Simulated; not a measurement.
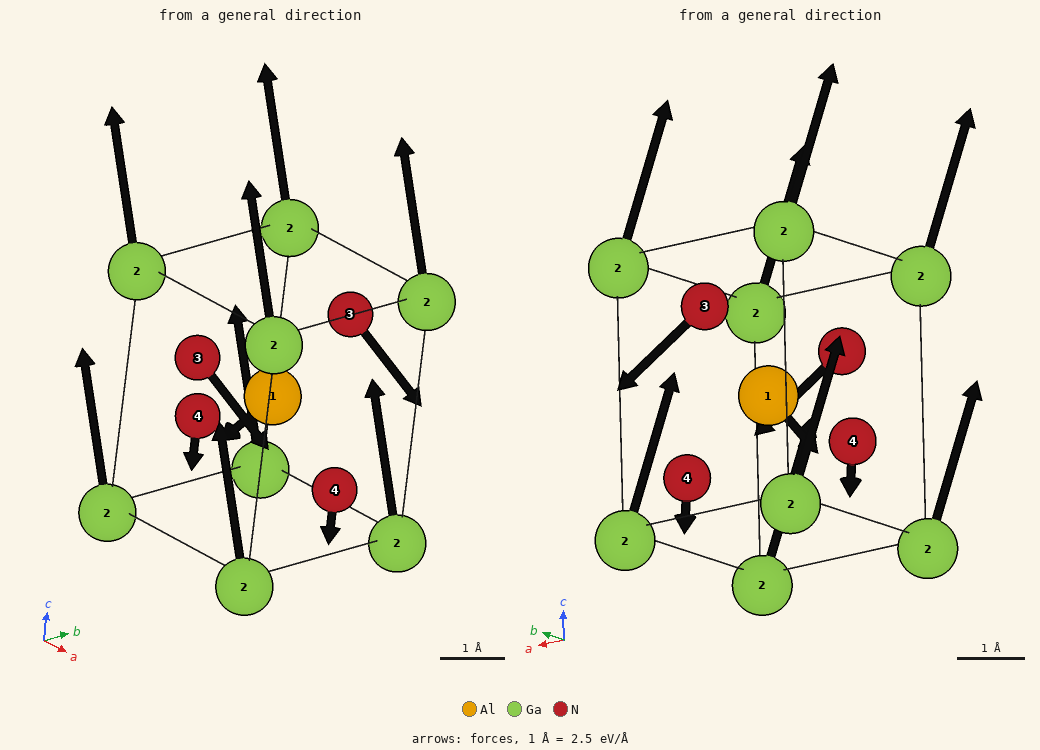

The crystal in a spheres-only representation, seen from two general directions. The outline marks the simulation cell. The arrows are the computed forces on the atoms.

System: AlGaN2. Results below were computed with DFT LDA, scalar-relativistic, plane waves, PAW; the settings were plane-wave cutoff 420 eV, an 8×8×6 k-point mesh, Gaussian smearing of 0.05 eV, no spin polarisation.

**Has this structure been optimised to equilibrium?**

No. The atoms still feel forces of up to about 5.5 eV/Å, far above a usual threshold of 0.01 to 0.03 eV/Å.

**Where is the maximum force, and how large is it?**

Ga2, about 5.5 eV/Å.

**List the mean force on each species.**

Mean magnitudes: about Al 1.9 eV/Å, Ga 5.5 eV/Å, N 2.5 eV/Å.

Its origin is a structure listed in the Materials Project. The cell was then strained or its atoms displaced on purpose. It was run through an electronic-structure code as a DFT input.

The LDA single point behind this (4 atoms in its input) needed 16 s on 2 threads of Intel Xeon at 2.5 GHz (Skylake/Cascade Lake), with a peak memory of 0.45 GiB. The host was shared, and the program was a development build.
